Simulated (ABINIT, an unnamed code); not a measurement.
**How the form of the self-energy moves the gap of TlBr (Pm-3m)**

Wanted: the gap of TlBr (Pm-3m) under several approximations, with cost.

Method: PBE and many-body steps on it, plane waves, in ABINIT 10.8.3.

**1. Starting point**

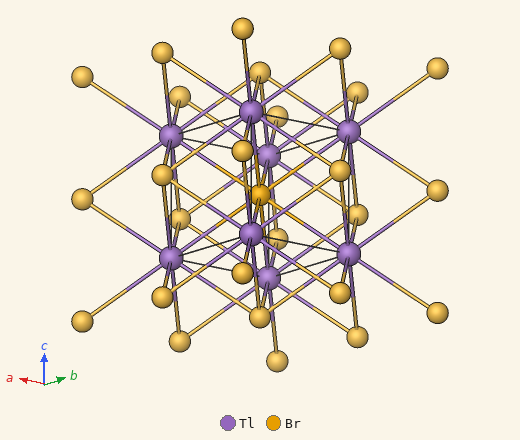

Start, viewed from a free direction; thallium purple, bromine orange. Some periodic images of atoms are drawn too.

As a file:

```cif
data_structure
_symmetry_space_group_name_H-M 'Pm-3m'
_symmetry_Int_Tables_number 221
_cell_length_a 3.9800
_cell_length_b 3.9800
_cell_length_c 3.9800
_cell_angle_alpha 90.000
_cell_angle_beta 90.000
_cell_angle_gamma 90.000
_cell_volume 63.04
loop_
_atom_site_label
_atom_site_type_symbol
_atom_site_symmetry_multiplicity
_atom_site_Wyckoff_symbol
_atom_site_fract_x
_atom_site_fract_y
_atom_site_fract_z
_atom_site_occupancy
Tl1 Tl 1 a 0.00000 0.00000 0.00000 1
Br1 Br 1 b 0.50000 0.50000 0.50000 1
```

The cell and positions come from the Crystallography Open Database and are kept as given unless a step says otherwise. Spin-orbit coupling is left out unless a step names it.

**2. Empty states on the mesh, 4×4×4 mesh, 846 bands**

This step: ABINIT 10.8.3; DFT, PBE, plane waves, norm-conserving pseudopotentials.

The sums over transitions need many empty states on a uniform mesh; this step solves for them.

File run.abi:

```
acell 3*1.0 Angstrom
rprim 
  3.980000000000 0.000000000000 0.000000000000
  0.000000000000 3.980000000000 0.000000000000
  0.000000000000 0.000000000000 3.980000000000
ntypat 2
znucl 81 35
natom 2
typat 1 2
xred 
  0.000000000000 0.000000000000 0.000000000000
  0.500000000000 0.500000000000 0.500000000000
pp_dirpath "pseudos"
pseudos "Tl.upf, Br.upf"
ecut 34
ngkpt 4 4 4
nshiftk 1
shiftk 0 0 0
kptopt 1
chksymbreak 0
irdden 1
istwfk *1
nband 846
prtvol 0
optdriver 6
gwr_task "HDIAGO"
paral_kgb 0
occopt 1
indata_prefix "in"
outdata_prefix "out"
tmpdata_prefix "tmp"
```

Started as:

```
> OMP_NUM_THREADS=1 mpirun -n 8 abinit run.abi > log
```

What it wrote:

```text
.Version 10.8.3 of ABINIT. v10.8.2 released Aug 2026.

 Symmetries : space group Pm -3 m (#221); Bravais cP (primitive cubic)
[... echo of the input left out ...]
== DATASET  1 ==================================================================
-   mpi_nproc: 8, omp_nthreads: 1 (-1 if OMP is not activated)

--- !DatasetInfo
iteration_state: {dtset: 1, }
dimensions: {natom: 2, nkpt: 10, mband: 846, nsppol: 1, nspinor: 1, nspden: 1, mpw: 4068, }
cutoff_energies: {ecut:  34.0, pawecutdg:  -1.0, }
[...]
Direct band gap semiconductor
 Fundamental gap:     1.862 (eV)
   VBM:     3.826 (eV) at k: [ 5.0000E-01,  0.0000E+00,  0.0000E+00]
   CBM:     5.688 (eV) at k: [ 5.0000E-01,  0.0000E+00,  0.0000E+00]
 Direct gap:         1.862 (eV) at k: [ 5.0000E-01,  0.0000E+00,  0.0000E+00]

== END DATASET(S) ==============================================================
================================================================================

 -outvars: echo values of variables after computation  --------
           etotal      0.0000000000E+00
            nband         846
             nkpt          10
          spgroup         221
 [... the other variables as echoed above ...]

 Calculation completed.
```

Run time: 44 s. Hardware: 8 MPI ranks of AMD EPYC 9R45, shared host; peak memory 7.8 GiB; 5.9 min of CPU time.

This step gave:

* gap: 1.862 eV
* k of the valence top: 0.5, 0, 0
* k of the conduction bottom: 0.5, 0, 0
* least direct gap: 1.862 eV
* k points computed: 10
* lowest point of the top converged band, above the valence top: 306.1972 eV

On this mesh the gap is 1.862 eV.

The density comes from a self-consistent run that is not shown.

**3. Screening, 4×4×4 mesh, 353 bands, screening to 247.6 eV**

The RPA dielectric matrix is built and inverted for each q.

This step: RPA screening on PBE, plane waves, norm-conserving pseudopotentials.

Changes to run.abi since step 2:

```diff
@@ -20,10 +20,11 @@
 chksymbreak 0
-irdden 1
 istwfk *1
-nband 846
-prtvol 0
-optdriver 6
-gwr_task "HDIAGO"
-paral_kgb 0
 occopt 1
+irdwfk 1
+optdriver 3
+nband 353
+ecuteps 9.1
+inclvkb 2
+awtr 1
+symchi 1
 indata_prefix "in"
```

What it wrote:

```text
.Version 10.8.3 of ABINIT. v10.8.2 released Aug 2026.

 Symmetries : space group Pm -3 m (#221); Bravais cP (primitive cubic)
[... echo of the input left out ...]
== DATASET  1 ==================================================================
-   mpi_nproc: 8, omp_nthreads: 1 (-1 if OMP is not activated)

--- !DatasetInfo
iteration_state: {dtset: 1, }
dimensions: {natom: 2, nkpt: 10, mband: 353, nsppol: 1, nspinor: 1, nspden: 1, mpw: 4068, }
cutoff_energies: {ecut:  34.0, pawecutdg:  -1.0, }
electrons: {nelect:   3.80000000E+01, charge:   0.00000000E+00, occopt:   1.00000000E+00, tsmear:   1.00000000E-02, }

 SCREENING: Calculation of the susceptibility and dielectric matrices

 Based on a program developped by R.W. Godby, V. Olevano, G. Onida, and L. Reining.
 Incorporated in ABINIT by V. Olevano, G.-M. Rignanese, and M. Torrent.
.Using double precision arithmetic ; gwpc =  8

[... cell and pseudopotentials left out ...]
--------------------------------------------------------------------------------

 ==== K-mesh for the wavefunctions ====
 Number of points in the irreducible wedge :    10
[... list of points left out ...]
 Together with 48 symmetry operations and time-reversal symmetry
 yields    64 points in the full Brillouin Zone.

 ==== Q-mesh for the screening function ====
 Number of points in the irreducible wedge :    10
[... list of points left out ...]
 Together with 48 symmetry operations and time-reversal symmetry
 yields    64 points in the full Brillouin Zone.

 setmesh: FFT mesh size selected  =    30x   30x   30
          total number of points  =        27000

 vcoul_init : cutoff-mode = AUXILIARY_FUNCTION
 q-points for optical limit:   1
     1)      0.000010    0.000020    0.000030

- screening: taking advantage of time-reversal symmetry
- Maximum band index for partially occupied states nbvw = 19
- Remaining bands to be divided among processors   nbcw = 334
- Number of bands treated by each node ~41

 Number of electrons calculated from density =   38.0000; Expected =   38.0000
 average of density, n =  0.089318
 r_s =    1.3878
 omega_plasma =   28.8287 [eV]

 calculating chi0 at frequencies [eV] :
  1    0.000000E+00    0.000000E+00
  2    0.000000E+00    2.882866E+01

--------------------------------------------------------------------------------
  q-point number  1        q = ( 0.000000, 0.000000, 0.000000) [r.l.u.]
--------------------------------------------------------------------------------
[... chi0 elements left out ...]
 For q-point:  0.000010 0.000020 0.000030
  dielectric constant =   6.5269
  dielectric constant without local fields =   7.5530

  Average fulfillment of the sum rule on Im[epsilon] for q-point    1 :    100.33  [%]
[... wings left out ...]
  q-point number  2        q = ( 0.250000, 0.000000, 0.000000) [r.l.u.]
--------------------------------------------------------------------------------
[... chi0 elements left out ...]
  Average fulfillment of the sum rule on Im[epsilon] for q-point    2 :    112.21  [%]

 [... 8 further q-points ...]
```

Run time: 1.7 min. Hardware: 8 MPI ranks; peak memory 3.4 GiB.

Numbers from this step:

* ε∞ with local fields, on this mesh, along the program's q direction: 6.527
* the same without local fields: 7.553
* plasma frequency: 28.83 eV
* plane waves in the screening matrix: 587

Local fields lower ε∞ by 14 %. On a Γ-centred mesh this coarse the value itself is usually too large, while a short band sum pulls it down.

**4. G0W0, Godby-Needs plasmon pole**

The self-energy is evaluated for the states that the input lists, and the levels follow from it, in one-shot runs by the linearised quasiparticle equation.

This step: G0W0 on PBE, plane waves, norm-conserving pseudopotentials.

Changes to run.abi since step 3:

```diff
@@ -23,8 +23,17 @@
 irdwfk 1
-optdriver 3
+optdriver 4
 nband 353
+gwcalctyp 0
+ecutsigx 34
+symsigma 1
+nkptgw 2
+kptgw 
+  0.5000000000 0.0000000000 0.0000000000
+  0.0000000000 0.0000000000 0.0000000000
+bdgw 
+  17 22
+  17 21
 ecuteps 9.1
-inclvkb 2
-awtr 1
-symchi 1
+irdscr 1
+ppmodel 1
 indata_prefix "in"
```

What it wrote:

```text
.Version 10.8.3 of ABINIT. v10.8.2 released Aug 2026.

 Symmetries : space group Pm -3 m (#221); Bravais cP (primitive cubic)
[... echo of the input left out ...]
== DATASET  1 ==================================================================
-   mpi_nproc: 8, omp_nthreads: 1 (-1 if OMP is not activated)

--- !DatasetInfo
iteration_state: {dtset: 1, }
dimensions: {natom: 2, nkpt: 10, mband: 353, nsppol: 1, nspinor: 1, nspden: 1, mpw: 4068, }
cutoff_energies: {ecut:  34.0, pawecutdg:  -1.0, }
electrons: {nelect:   3.80000000E+01, charge:   0.00000000E+00, occopt:   1.00000000E+00, tsmear:   1.00000000E-02, }

 SIGMA: Calculation of the GW corrections

 Based on a program developped by R.W. Godby, V. Olevano, G. Onida, and L. Reining.
 Incorporated in ABINIT by V. Olevano, G.-M. Rignanese, and M. Torrent.
.Using double precision arithmetic ; gwpc =  8

[... cell and pseudopotentials left out ...]
--------------------------------------------------------------------------------

 ==== K-mesh for the wavefunctions ====
 Number of points in the irreducible wedge :    10
[... list of points left out ...]
 Together with 48 symmetry operations and time-reversal symmetry
 yields    64 points in the full Brillouin Zone.

 ==== Q-mesh for screening function ====
 Number of points in the irreducible wedge :    10
[... list of points left out ...]
 Together with 48 symmetry operations and time-reversal symmetry
 yields    64 points in the full Brillouin Zone.

 vcoul_init : cutoff-mode = AUXILIARY_FUNCTION
 q-points for optical limit:   1
     1)      0.000010    0.000020    0.000030
 setmesh: FFT mesh size selected  =    40x   40x   40
          total number of points  =        64000

 Number of electrons calculated from density =   38.0000; Expected =   38.0000
 average of density, n =  0.089318
 r_s =    1.3878
 omega_plasma =   28.8287 [eV]

 === KS Band Gaps ===
  >>>> For spin  1
   Minimum direct gap =   1.8625 [eV], located at k-point      :   0.5000  0.0000  0.0000
   Fundamental gap    =   1.8625 [eV], Top of valence bands at :   0.5000  0.0000  0.0000
                                       Bottom of conduction at :   0.5000  0.0000  0.0000
 SIGMA fundamental parameters:
 PLASMON POLE MODEL  1
 number of plane-waves for SigmaX                 3959
 number of plane-waves for SigmaC and W            587
 number of plane-waves for wavefunctions          3959
 number of bands                                   353
 number of independent spin polarizations            1
 number of spinorial components                      1
 number of k-points in IBZ                          10
 number of q-points in IBZ                          10
 number of symmetry operations                      48
 number of k-points in BZ                           64
 number of q-points in BZ                           64
 number of frequencies for dSigma/dE                 9
 frequency step for dSigma/dE [eV]                0.25
 number of omega for Sigma on real axis              0
 max omega for Sigma on real axis  [eV]           0.00
 zcut for avoiding poles [eV]                     0.10

 EPSILON^-1 parameters (SCR file):
 dimension of the eps^-1 matrix on file            587
 dimension of the eps^-1 matrix used               587
 number of plane-waves for wavefunctions          3959
 number of bands                                   353
 number of q-points in IBZ                          10
 number of frequencies                               2
 number of real frequencies                          1
 number of imag frequencies                          1

 matrix elements of self-energy operator (all in [eV])

 Perturbative Calculation

--- !SelfEnergy_ee
iteration_state: {dtset: 1, }
kpoint     : [   0.500,    0.000,    0.000, ]
spin       : 1
KS_gap     :    1.862
QP_gap     :    3.545
Delta_QP_KS:    1.683
data: !SigmaeeData |
     Band     E0 <VxcDFT>   SigX SigC(E0)      Z dSigC/dE  Sig(E)    E-E0       E
       17   3.024 -14.779 -19.802   2.501   0.794  -0.259 -16.782  -2.003   1.020
       18   3.024 -14.779 -19.802   2.501   0.794  -0.259 -16.782  -2.003   1.020
       19   3.826 -14.940 -18.381   1.355   0.806  -0.240 -16.622  -1.682   2.144
       20   5.688  -9.447  -6.169  -3.278   0.832  -0.202  -9.447   0.001   5.689
       21   9.598 -10.016  -5.523  -4.002   0.824  -0.213  -9.611   0.405  10.002
       22   9.598 -10.016  -5.523  -4.002   0.824  -0.213  -9.611   0.405  10.002

--- !SelfEnergy_ee
iteration_state: {dtset: 1, }
kpoint     : [   0.000,    0.000,    0.000, ]
spin       : 1
KS_gap     :    8.321
QP_gap     :   10.423
Delta_QP_KS:    2.102
data: !SigmaeeData |
     Band     E0 <VxcDFT>   SigX SigC(E0)      Z dSigC/dE  Sig(E)    E-E0       E
       17   2.525 -13.885 -18.874   2.533   0.793  -0.261 -15.832  -1.947   0.578
       18   2.525 -13.885 -18.874   2.533   0.793  -0.261 -15.832  -1.947   0.578
       19   2.525 -13.885 -18.874   2.533   0.793  -0.261 -15.832  -1.947   0.578
       20  10.846  -8.544  -4.214  -4.142   0.827  -0.209  -8.389   0.155  11.001
       21  10.846  -8.544  -4.214  -4.142   0.827  -0.209  -8.389   0.155  11.001

== END DATASET(S) ==============================================================
================================================================================

 -outvars: echo values of variables after computation  --------
           etotal      0.0000000000E+00
            nband         353
             nkpt          10
          spgroup         221
 [... the other variables as echoed above ...]

 Calculation completed.
```

It took 73 s on 8 MPI ranks; peak memory 4.2 GiB.

Numbers from this step:

| Item | Value |
| --- | --- |
| G0W0 gap on the points computed | 3.545 eV |
| starting gap on the mesh | 1.862 eV |
| k of the valence top | 0.5, 0, 0 |
| k of the conduction bottom | 0.5, 0, 0 |
| Z at the valence top | 0.806 |
| Z at the conduction bottom | 0.832 |
| least direct G0W0 gap on the computed points | 3.545 eV |

The gap on the mesh goes from 1.86 eV to 3.54 eV, a correction of +1.68 eV.

**5. G0W0, Hybertsen-Louie plasmon pole**

Changes to run.abi since step 4:

```diff
@@ -37,3 +37,3 @@
 irdscr 1
-ppmodel 1
+ppmodel 2
 indata_prefix "in"
```

What it wrote:

```text
.Version 10.8.3 of ABINIT. v10.8.2 released Aug 2026.

 Symmetries : space group Pm -3 m (#221); Bravais cP (primitive cubic)
[... echo of the input left out ...]
== DATASET  1 ==================================================================
-   mpi_nproc: 8, omp_nthreads: 1 (-1 if OMP is not activated)

--- !DatasetInfo
iteration_state: {dtset: 1, }
dimensions: {natom: 2, nkpt: 10, mband: 353, nsppol: 1, nspinor: 1, nspden: 1, mpw: 4068, }
cutoff_energies: {ecut:  34.0, pawecutdg:  -1.0, }
electrons: {nelect:   3.80000000E+01, charge:   0.00000000E+00, occopt:   1.00000000E+00, tsmear:   1.00000000E-02, }

 SIGMA: Calculation of the GW corrections

 Based on a program developped by R.W. Godby, V. Olevano, G. Onida, and L. Reining.
 Incorporated in ABINIT by V. Olevano, G.-M. Rignanese, and M. Torrent.
.Using double precision arithmetic ; gwpc =  8

[... cell and pseudopotentials left out ...]
--------------------------------------------------------------------------------

 ==== K-mesh for the wavefunctions ====
 Number of points in the irreducible wedge :    10
[... list of points left out ...]
 Together with 48 symmetry operations and time-reversal symmetry
 yields    64 points in the full Brillouin Zone.

 ==== Q-mesh for screening function ====
 Number of points in the irreducible wedge :    10
[... list of points left out ...]
 Together with 48 symmetry operations and time-reversal symmetry
 yields    64 points in the full Brillouin Zone.

 vcoul_init : cutoff-mode = AUXILIARY_FUNCTION
 q-points for optical limit:   1
     1)      0.000010    0.000020    0.000030
 setmesh: FFT mesh size selected  =    40x   40x   40
          total number of points  =        64000

 Number of electrons calculated from density =   38.0000; Expected =   38.0000
[...]
number of omega for Sigma on real axis              0
 max omega for Sigma on real axis  [eV]           0.00
 zcut for avoiding poles [eV]                     0.10

 EPSILON^-1 parameters (SCR file):
 dimension of the eps^-1 matrix on file            587
 dimension of the eps^-1 matrix used               587
 number of plane-waves for wavefunctions          3959
 number of bands                                   353
 number of q-points in IBZ                          10
 number of frequencies                               2
 number of real frequencies                          1
 number of imag frequencies                          1

 matrix elements of self-energy operator (all in [eV])

 Perturbative Calculation

--- !SelfEnergy_ee
iteration_state: {dtset: 1, }
kpoint     : [   0.500,    0.000,    0.000, ]
spin       : 1
KS_gap     :    1.862
QP_gap     :    3.670
Delta_QP_KS:    1.807
data: !SigmaeeData |
     Band     E0 <VxcDFT>   SigX SigC(E0)      Z dSigC/dE  Sig(E)    E-E0       E
       17   3.024 -14.779 -19.802   2.070   0.857  -0.166 -17.311  -2.532   0.491
       18   3.024 -14.779 -19.802   2.070   0.857  -0.166 -17.311  -2.532   0.491
       19   3.826 -14.940 -18.381   0.920   0.863  -0.159 -17.116  -2.176   1.650
[...]
--- !SelfEnergy_ee
iteration_state: {dtset: 1, }
kpoint     : [   0.000,    0.000,    0.000, ]
spin       : 1
KS_gap     :    8.321
QP_gap     :   10.705
Delta_QP_KS:    2.384
data: !SigmaeeData |
     Band     E0 <VxcDFT>   SigX SigC(E0)      Z dSigC/dE  Sig(E)    E-E0       E
[...]
20  10.846  -8.544  -4.214  -4.452   0.880  -0.136  -8.651  -0.107  10.739
       21  10.846  -8.544  -4.214  -4.452   0.880  -0.136  -8.651  -0.107  10.739

== END DATASET(S) ==============================================================
================================================================================

 -outvars: echo values of variables after computation  --------
           etotal      0.0000000000E+00
            nband         353
             nkpt          10
          spgroup         221
 [... the other variables as echoed above ...]

 Calculation completed.
```

The job ended after 74 s (8 MPI ranks; peak memory 3.9 GiB; 9.8 min of CPU time).

This step gave:

```
G0W0 gap on the points computed              : 3.670 eV
starting gap on the mesh                     : 1.862 eV
k of the valence top                         : 0.5, 0, 0
k of the conduction bottom                   : 0.5, 0, 0
Z at the valence top                         : 0.863
Z at the conduction bottom                   : 0.879
least direct G0W0 gap on the computed points : 3.670 eV
```

Against G0W0 in ABINIT (4×4×4 mesh, 353 bands, screening to 247.6 eV, Godby-Needs plasmon pole), the gap moves by +0.125 eV.

(Continued in part 2 of 2.)

[Paths, hosts, dates, memory and timing lines, banners, echoed tables and standing remarks are left out of the program output.]

[Logs are printed without paths, hosts, clocks, repeated set-up lines and the standing remarks that a program may print on its own settings, such as how far it seeks lower states.]

[Runs of the session that timed out or met a known fault of the program may be left out.]

[Hosts, paths, dates, database ids (printed as entryN), source tags and the programs' standing remarks are cut or masked in the printed files.]

[G0W0 gaps are taken among the corrected bands and points alone; a level outside them can change the order at an edge.]

[Where the unnamed code stands beside ABINIT at settings called matched, ABINIT's density can come from a denser mesh and the files from another edition; pairs whose starting gaps differed by over 0.03 eV were left out, so agreement reads better than it is.]
